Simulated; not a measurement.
Single-point calculation of CH8Si2

The run: single-point calculation of CH8Si2. Method and program: RKS BLYP-D4/def2-TZVPP.

The geometry comes from this level: PBE0-D4/def2-TZVP.

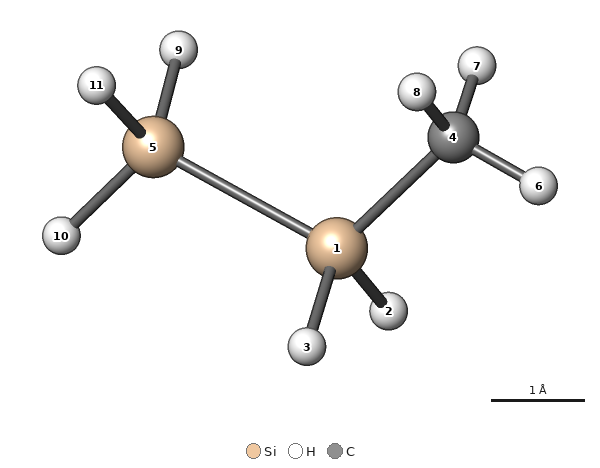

The structure as given in the input (ball-and-stick view, seen at a tilt; atoms are numbered from 1 in the order of the input).

### Input file
```yaml
crystal:
  periodic: [false, false, false]
  atoms:
    - {symbol: Si, position_ang: [-0.962393, 0.358194, 0.553742]}
    - {symbol: H, position_ang: [-1.996821, -0.687914, 0.313165]}
    - {symbol: H, position_ang: [-1.653038, 1.541844, 1.140485]}
    - {symbol: C, position_ang: [0.343135, -0.282642, 1.740035]}
    - {symbol: Si, position_ang: [-0.026525, 0.975278, -1.500952]}
    - {symbol: H, position_ang: [-0.107829, -0.567745, 2.693131]}
    - {symbol: H, position_ang: [0.847038, -1.158659, 1.325923]}
    - {symbol: H, position_ang: [1.097732, 0.482376, 1.935469]}
    - {symbol: H, position_ang: [0.647913, -0.189842, -2.138690]}
    - {symbol: H, position_ang: [-1.068890, 1.481229, -2.435202]}
    - {symbol: H, position_ang: [0.991115, 2.046199, -1.309743]}
basis:
  gaussian: {orbitals: def2-TZVPP}
hamiltonian: {xc: {name: BLYP}, dispersion: d4}
```

Launched with:
```bash
dft run in.yaml --threads 8 --pin off --events-out ev --progress --plain --max-ram 19148MiB
```

### Log
```
Functional definition: BLYP
  name "BLYP"
  cite "Becke, Phys. Rev. A 38, 3098 (1988) doi:10.1103/PhysRevA.38.3098"
  cite "Lee, Yang & Parr, Phys. Rev. B 37, 785 (1988) doi:10.1103/PhysRevB.37.785"
  parameter beta = 0.0042
  parameter a = 0.04918
  parameter b = 0.132
  parameter c = 0.2533
  parameter d = 0.349
  exchange = b88_x(beta = beta)
  correlation = lyp_c(a = a, b = b, c = c, d = d)
1228 factors; their error is unknown
mean field evaluation 1: about -16912.6306 eV, gradient 6.4e1 eV
mean field evaluation 2: about -16898.1435 eV, gradient 8.8e1 eV
mean field evaluation 4: about -16922.3910 eV, gradient 4.9e0 eV
mean field evaluation 8: about -16922.4664 eV, gradient 8.5e-2 eV
mean field evaluation 16: about -16922.4257 eV, gradient 3.4e-5 eV
mean field -16922.42565465 eV, -621.8876723762 hartree, gradient 3.4e-5 eV, S^2 0.000000; 0 other end points of the search recorded, 0 dependent functions left out
reference -16922.42605220 eV, -621.8876869860 hartree; 21, 21 occupied and 206, 206 virtual orbitals, 1228 factors
Total energy: -16922.86961208 eV, -621.9039875109 hartree
```

### Results in brief

| quantity | value |
| --- | --- |
| outcome | converged |
| total energy | −16922.8696 eV |
| mean-field energy | −16922.4261 eV |
| dispersion energy | −0.4436 eV |
| SCF solution under orbital rotations | stable |
| hardware | 8 threads of AMD EPYC, 31 GiB of memory available, shared host |
| peak memory | 0.57 GiB |

Timing: the BLYP-D4/def2-TZVPP run behind this (11 atoms in its input) needed 0.45 s (wall time) on 8 threads of AMD EPYC 9R45. The machine was shared, so the time is rough. The program was a development build.
